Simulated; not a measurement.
# Cs₂Se: infrared lines

Cs₂Se, cubic, space group Fm3̄m (No. 225), with a = 8.122 Å. The modes were computed with LDA by linear response, at the computed lattice constants. Each line is drawn with a width of 4 cm⁻¹, chosen for the plot; the lines are those of transverse modes, and the longitudinal ones of polar modes lie higher.

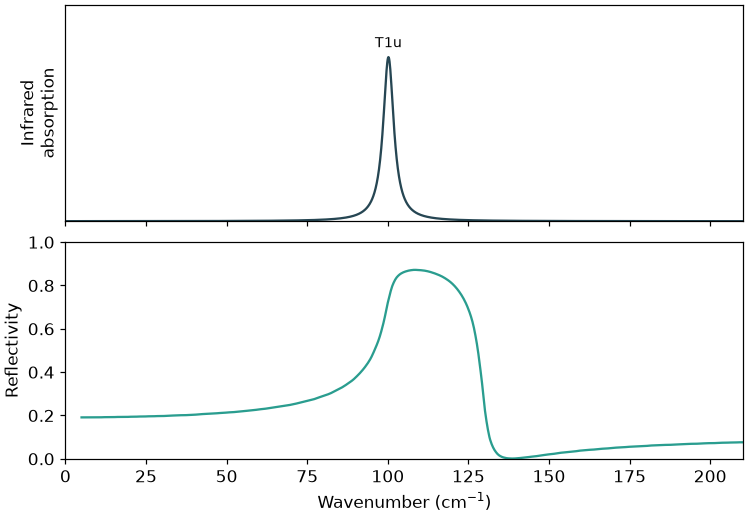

The primitive cell has three atoms, so there are 6 optical modes at the zone centre; they fall on two frequencies. Only the T1u mode at 100.2 cm⁻¹ shows in the infrared spectrum. The vibrations raise the dielectric constant from 3.88 (electrons alone) to 6.50. By the Lyddane–Sachs–Teller relation the longitudinal partner of the single infrared mode then lies at 130 cm⁻¹. More than 80 % of the light is reflected from about 100 to 120 cm⁻¹: the reststrahlen band. The reflectivity treats each mode as an oscillator whose damping is assumed to be 2 % of its frequency.

Whether Cs₂Se takes this structure at room conditions isn't tested here.

Measured cost: 82 s on 4 threads of Arm Neoverse V2, shared host (DFPT phonons, LDA, Cs2Se, 3 atoms, k-mesh 6×6×6, cutoff 1170.1 eV).
